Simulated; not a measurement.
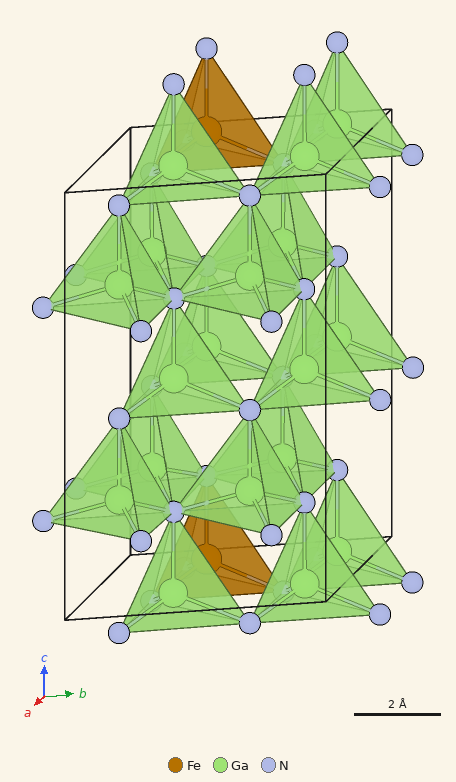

*The structure as given in the input (polyhedral view of the cell of the calculation, seen slightly off an axis; polyhedra are completed across the faces of the cell). An atom can appear more than once, as a periodic image.*

# Field-gradient calculation of Ga$_{15}$FeN$_{16}$ (charge −1) (part 1 of 3)

Ga$_{15}$FeN$_{16}$ (defect cell, 32 atoms in the cell, total charge −1), computed with DFT, PBE+U, plane-wave PAW, default files, scalar-relativistic, Ueff = 4 eV on Fe d, spin-polarised.

It belongs to a series of runs on one base structure; here: Fe on a Ga site, charge -1, Hubbard U at the relaxed positions. Figures and captions count atoms from 1; the log counts them from 0 in places.

**Input**
```yaml
crystal:
  lattice:
    - [6.36, 0.0, 0.0]
    - [-3.18, 5.507921568, 0.0]
    - [0.0, 0.0, 10.332]
  atoms:
    - { symbol: Fe, position: [0.1666666667, 0.3333333333, 0.0016134417], spin: 4.0 }
    - { symbol: Ga, position: [0.1666666667, 0.3333333333, 0.4989227878] }
    - { symbol: Ga, position: [0.1694139461, 0.834706973, -0.0016654448] }
    - { symbol: Ga, position: [0.1665570779, 0.833278539, 0.5001006241] }
    - { symbol: Ga, position: [0.665293027, 0.3305860539, -0.0016654448] }
    - { symbol: Ga, position: [0.666721461, 0.3334429221, 0.5001006241] }
    - { symbol: Ga, position: [0.665293027, 0.834706973, -0.0016654448] }
    - { symbol: Ga, position: [0.666721461, 0.833278539, 0.5001006241] }
    - { symbol: Ga, position: [0.3326426482, 0.1673573518, 0.2489722925] }
    - { symbol: Ga, position: [0.3333031029, 0.1666968971, 0.7518423376] }
    - { symbol: Ga, position: [0.3326426482, 0.6652852964, 0.2489722925] }
    - { symbol: Ga, position: [0.3333031029, 0.6666062057, 0.7518423376] }
    - { symbol: Ga, position: [0.8347147036, 0.1673573518, 0.2489722925] }
    - { symbol: Ga, position: [0.8333937943, 0.1666968971, 0.7518423376] }
    - { symbol: Ga, position: [0.8333333333, 0.6666666667, 0.2479828205] }
    - { symbol: Ga, position: [0.8333333333, 0.6666666667, 0.7510389008] }
    - { symbol: "N", position: [0.1666666667, 0.3333333333, 0.1959309569] }
    - { symbol: "N", position: [0.1666666667, 0.3333333333, 0.6870978614] }
    - { symbol: "N", position: [0.1670976516, 0.8335488258, 0.1883537516] }
    - { symbol: "N", position: [0.1656306839, 0.8328153419, 0.6875675057] }
    - { symbol: "N", position: [0.6664511742, 0.3329023484, 0.1883537516] }
    - { symbol: "N", position: [0.6671846581, 0.3343693161, 0.6875675057] }
    - { symbol: "N", position: [0.6664511742, 0.8335488258, 0.1883537516] }
    - { symbol: "N", position: [0.6671846581, 0.8328153419, 0.6875675057] }
    - { symbol: "N", position: [0.3340484549, 0.1659515451, 0.4389362124] }
    - { symbol: "N", position: [0.3359706151, 0.1640293849, 0.9368392531] }
    - { symbol: "N", position: [0.3340484549, 0.6680969098, 0.4389362124] }
    - { symbol: "N", position: [0.3359706151, 0.6719412303, 0.9368392531] }
    - { symbol: "N", position: [0.8319030902, 0.1659515451, 0.4389362124] }
    - { symbol: "N", position: [0.8280587697, 0.1640293849, 0.9368392531] }
    - { symbol: "N", position: [0.8333333333, 0.6666666667, 0.4373013833] }
    - { symbol: "N", position: [0.8333333333, 0.6666666667, 0.9388866529] }
magnetization:
  spin_polarized: true
total_charge: -1
kpoints:
  mp_grid: { grid: [4, 4, 2] }
scf:
  occupations: { method: fermi_dirac, width: 0.01 }
hamiltonian:
  xc: pbe
  pseudopotentials: { kind: paw }
  hubbard: [{ species: Fe, l: d, u_eff: 4.0 }]
output:
  forces: true
  stress: true
  populations: true
  efg:
    quadrupole_moments_barn: { Fe: 0.16, Ga: 0.107, "N": 0.02044 }
    contact_densities: true
```

Machine: 4 threads of Arm Neoverse V1, 24 GiB of memory available, shared host.

Run as:
```bash
dft run input.yaml --threads 4 --pin off --max-ram 10240MiB --backend cpu --events-out ev --progress --plain --runs-dir out
```

**The program's output**
```
Fe: projections on atomic orbitals take those of the free atom [Ne] 3s2 3p6 3d6 4s2, of charge +0.00 (hamiltonian.pseudopotentials.projection_atoms); the dataset's partial waves leave at most 1.1e-6 of an orbital's norm unspanned inside its sphere
Ga: projections on atomic orbitals take those of the free atom [Ar] 3d10 4s2 4p1, of charge +0.00 (hamiltonian.pseudopotentials.projection_atoms); the dataset's partial waves leave at most 1.1e-6 of an orbital's norm unspanned inside its sphere
N: projections on atomic orbitals take those of the free atom [He] 2s2 2p3, of charge +0.00 (hamiltonian.pseudopotentials.projection_atoms); the dataset's partial waves leave at most 9.3e-9 of an orbital's norm unspanned inside its sphere
Engine: dft, aarch64-unknown-linux-gnu
Pseudopotentials: kind: paw
Pseudopotential: Fe, paw, valence charge 16, recommended cutoff 420 eV (normal), Fe.paw
Pseudopotential: Ga, paw, valence charge 13, recommended cutoff 420 eV (normal), Ga.paw
Pseudopotential: N, paw, valence charge 5, recommended cutoff 420 eV (normal), N.paw
Functional definition: PBE
  parameter kappa = 0.804
  parameter beta = 0.06672455060314922
  exchange = pbe_x(kappa = kappa, mu = beta*pi^2/3)
  correlation = pbe_c(beta = beta)
Crystal: 32 atoms, lattice volume = 361.934 Å³
Basis set: ecut = 420 eV, 7067 PW (Γ), exchange–correlation on 90×90×144 points (8 copies of the dense FFT grid, shifted against one another)
Bands: 180, of which v1, the nominal top of the filled ones, is band 146 counted from 1 (145 counted from 0)
Symmetry: 6 space group operations
Space group: P3m1 (ITA 156), of the structure as read, at distance tolerance 7.1e-5 Å
Magnetic group: BNS 156.49 (UNI 1279), of the structure as read, at distance tolerance 7.1e-5 Å
k-points: 8 of 32 (time reversal used)
Non-local potential: Fe, projectors of the file, l = 0: 3, l = 1: 2, l = 2: 3, l = 3: 1
Non-local potential: Ga, projectors of the file, l = 0: 2, l = 1: 2, l = 2: 3, l = 3: 1
Non-local potential: N, projectors of the file, l = 0: 2, l = 1: 2, l = 2: 1
PAW form: soft (Blöchl's): semilocal exchange-correlation on the pseudo side does not see the compensation charge
PAW one-centre angular grid: Fe, 590 points (default); XC on 64 Gauss nodes
PAW one-centre angular grid: Ga, 590 points (default); XC on 64 Gauss nodes
PAW one-centre angular grid: N, 110 points (default); XC on 64 Gauss nodes
Initial density: superposition of atomic densities (chi_scale 0.1, normalization cell, long waves kept (reshape's long-wave potential 0.10 eV rms))
Starting moments: Σ|m| = 4 μB on 1 of 32 sites
Initial wavefunctions: pseudopotential atomic-orbital guess
Functional: x = pbe(κ = 0.804, μ = 0.2195149727645171), c = pbe(β = 0.06672455060314922)
SCF iter   1: F=—  HF=-67377.679425 eV  |F-HF|=—  |Δ(HF+E_count)|=         —  Δρ=5.11e-2 (↑5.02e-2 ↓5.11e-2)  dr2=4.03e1  dr2_m=1.64e-1  M=4.000 μB ∫|m|=4.007 μB  β_m=0.30  ethr=3.10e-3  ⟨swp⟩=6.0  Hψ=9768  notcnv=0  defer=1
preconditioner: auto → Resta (q_TF=auto, 2.632 Å⁻¹)  ε∞=5.1  [insulator: Δε(μ)=0.051 eV  Ē_g=16.233 eV  σ=0.010 eV  W_gap=0.81  n_scr=110 (ndim 8)  ℏωp=32.9 eV  f_vac=0.000  D(μ)=7.03/eV (n_scr^D=36)  ε∞_Penn≈5.1]
spin=Collinear: Resta preconditioning applied to the charge; magnetization (m = ρ↑ − ρ↓) channel mixes plain (no charge-response kernel on spin).
SCF iter   2: F=—  HF=-67370.166993 eV  |F-HF|=—  |Δ(HF+E_count)|=    7.51e0  Δρ=2.87e-2 (↑2.85e-2 ↓2.87e-2)  dr2=1.18e1  dr2_m=6.74e-2  M=4.063 μB ∫|m|=4.076 μB  β_m=0.30  ethr=3.10e-3  ⟨swp⟩=2.5  Hψ=4170  notcnv=0  defer=435
SCF iter   3: F=—  HF=-67367.844260 eV  |F-HF|=—  |Δ(HF+E_count)|=    2.32e0  Δρ=1.45e-2 (↑1.43e-2 ↓1.45e-2)  dr2=1.49e0  dr2_m=4.67e-2  M=4.063 μB ∫|m|=4.082 μB  β_m=0.30  ethr=3.10e-3  ⟨swp⟩=2.8  Hψ=4690  notcnv=0  defer=435
SCF iter   4: F=—  HF=-67367.805596 eV  |F-HF|=—  |Δ(HF+E_count)|=   3.87e-2  Δρ=5.89e-3 (↑5.70e-3 ↓5.89e-3)  dr2=2.45e-1  dr2_m=2.18e-2  M=4.063 μB ∫|m|=4.088 μB  β_m=1.00  ethr=5.12e-4  ⟨swp⟩=2.1  Hψ=3330  notcnv=0  defer=435
SCF iter   5: F=—  HF=-67367.881837 eV  |F-HF|=—  |Δ(HF+E_count)|=   7.62e-2  Δρ=1.89e-3 (↑1.88e-3 ↓1.89e-3)  dr2=3.11e-2  dr2_m=3.44e-4  M=4.063 μB ∫|m|=4.102 μB  β_m=1.00  ethr=8.41e-5  ⟨swp⟩=2.7  Hψ=4207  notcnv=0  defer=435
SCF iter   6: F=—  HF=-67367.918000 eV  |F-HF|=—  |Δ(HF+E_count)|=   3.62e-2  Δρ=7.91e-4 (↑5.57e-4 ↓7.91e-4)  dr2=4.70e-3  dr2_m=2.89e-4  M=4.063 μB ∫|m|=4.101 μB  β_m=0.30  ethr=1.07e-5  ⟨swp⟩=2.9  Hψ=4877  notcnv=0  defer=435
SCF iter   7: F=—  HF=-67367.928697 eV  |F-HF|=—  |Δ(HF+E_count)|=   1.07e-2  Δρ=5.64e-4 (↑3.01e-4 ↓5.64e-4)  dr2=1.58e-3  dr2_m=3.04e-4  M=4.063 μB ∫|m|=4.100 μB  β_m=0.30  ethr=1.61e-6  ⟨swp⟩=2.7  Hψ=5350  notcnv=0  defer=431
SCF iter   8: F=—  HF=-67367.933970 eV  |F-HF|=—  |Δ(HF+E_count)|=   5.27e-3  Δρ=3.81e-4 (↑2.55e-4 ↓3.81e-4)  dr2=4.86e-4  dr2_m=2.49e-4  M=4.063 μB ∫|m|=4.100 μB  β_m=0.30  ethr=5.42e-7  ⟨swp⟩=2.3  Hψ=4795  notcnv=0  defer=431
SCF iter   9: F=—  HF=-67367.936969 eV  |F-HF|=—  |Δ(HF+E_count)|=   3.00e-3  Δρ=2.44e-4 (↑1.89e-4 ↓2.44e-4)  dr2=2.33e-5  dr2_m=1.50e-4  M=4.063 μB ∫|m|=4.100 μB  β_m=0.30  ethr=1.66e-7  ⟨swp⟩=2.3  Hψ=4881  notcnv=0  defer=431
SCF iter  10: F=—  HF=-67367.938549 eV  |F-HF|=—  |Δ(HF+E_count)|=   1.58e-3  Δρ=2.12e-4 (↑1.76e-4 ↓2.12e-4)  dr2=1.46e-5  dr2_m=1.19e-4  M=4.063 μB ∫|m|=4.100 μB  β_m=0.30  ethr=7.98e-9  ⟨swp⟩=2.4  Hψ=4965  notcnv=0  defer=431
Mixer restart at iter 10: flushing history
spin-set hold released at iteration 10 (site moments contracting): the magnetisation degrees of freedom join the quasi-Newton model from the next iteration; the mixer history was flushed
SCF iter  11: F=—  HF=-67367.939438 eV  |F-HF|=—  |Δ(HF+E_count)|=   8.89e-4  Δρ=1.98e-4 (↑1.47e-4 ↓1.98e-4)  dr2=1.49e-5  dr2_m=9.23e-5  M=4.063 μB ∫|m|=4.100 μB  β_m=0.65  ethr=4.98e-9  ⟨swp⟩=2.5  Hψ=4912  notcnv=0  defer=431
SCF iter  12: F=—  HF=-67367.940646 eV  |F-HF|=—  |Δ(HF+E_count)|=   1.21e-3  Δρ=1.09e-4 (↑3.92e-5 ↓1.09e-4)  dr2=1.38e-5  dr2_m=1.20e-5  M=4.063 μB ∫|m|=4.100 μB  β_m=0.82  ethr=4.98e-9  ⟨swp⟩=3.4  Hψ=6321  notcnv=0  defer=431
SCF iter  13: F=—  HF=-67367.940712 eV  |F-HF|=—  |Δ(HF+E_count)|=   6.60e-5  Δρ=7.54e-5 (↑3.51e-5 ↓7.54e-5)  dr2=1.52e-5  dr2_m=4.33e-6  M=4.063 μB ∫|m|=4.100 μB  β_m=0.91  ethr=4.71e-9  ⟨swp⟩=2.2  Hψ=5263  notcnv=0  defer=431
SCF iter  14: F=—  HF=-67367.940750 eV  |F-HF|=—  |Δ(HF+E_count)|=   3.72e-5  Δρ=7.40e-5 (↑4.62e-5 ↓7.40e-5)  dr2=3.02e-5  dr2_m=2.44e-6  M=4.063 μB ∫|m|=4.100 μB  β_m=0.94  ethr=4.71e-9  ⟨swp⟩=2.9  Hψ=4885  notcnv=0  defer=431
SCF iter  15: F=—  HF=-67367.940779 eV  |F-HF|=—  |Δ(HF+E_count)|=   2.90e-5  Δρ=3.01e-5 (↑1.63e-5 ↓3.01e-5)  dr2=4.24e-6  dr2_m=5.23e-7  M=4.062 μB ∫|m|=4.100 μB  β_m=0.97  ethr=4.71e-9  ⟨swp⟩=2.9  Hψ=4856  notcnv=0  defer=431
SCF iter  16: F=—  HF=-67367.940785 eV  |F-HF|=—  |Δ(HF+E_count)|=   6.79e-6  Δρ=1.06e-5 (↑1.06e-5 ↓1.01e-5)  dr2=1.00e-6  dr2_m=3.77e-8  M=4.063 μB ∫|m|=4.100 μB  β_m=0.85  ethr=1.45e-9  ⟨swp⟩=2.5  Hψ=4883  notcnv=0  defer=431
SCF iter  17: F=—  HF=-67367.940785 eV  |F-HF|=—  |Δ(HF+E_count)|=   3.30e-8  Δρ=4.47e-6 (↑2.24e-6 ↓4.47e-6)  dr2=1.40e-7  dr2_m=1.18e-8  M=4.063 μB ∫|m|=4.100 μB  β_m=0.86  ethr=3.43e-10  ⟨swp⟩=2.4  Hψ=4800  notcnv=0  defer=431
SCF iter  18: F=-67367.940785 eV  HF=-67367.940785 eV  |F-HF|=2.39e-8  |Δ(HF+E_count)|=   2.31e-9  Δρ=1.39e-6 (↑1.35e-6 ↓1.39e-6)  dr2=2.55e-8  dr2_m=3.02e-10  M=4.063 μB ∫|m|=4.100 μB  ethr=3.42e-11  ⟨swp⟩=12.0  Hψ=14043  notcnv=0
SCF 1 converged in 18 iterations: F = -67367.940785 eV  dr2 = 2.55e-8
  greatest PAW one-centre occupation: 1.004 electrons in one spin orbital (limit 2), on the Fe atom at site 0 (counted from 0), in its partial waves of l = 1
Symmetry: 2 space group operations
k-points: 14 of 32 (time reversal used)
Initial density: read from a saved state, or passed on in memory by an earlier SCF of this step, an earlier step, the calling program or the single point that the run made first
Starting moments: Σ|m| = 4 μB on 1 of 32 sites; this step starts from the density that it was given
```

The run behind this (32 atoms in its input) needed 23 min of wall time on 4 threads of Arm Neoverse V1. The machine was shared with other jobs. The program was a development build.
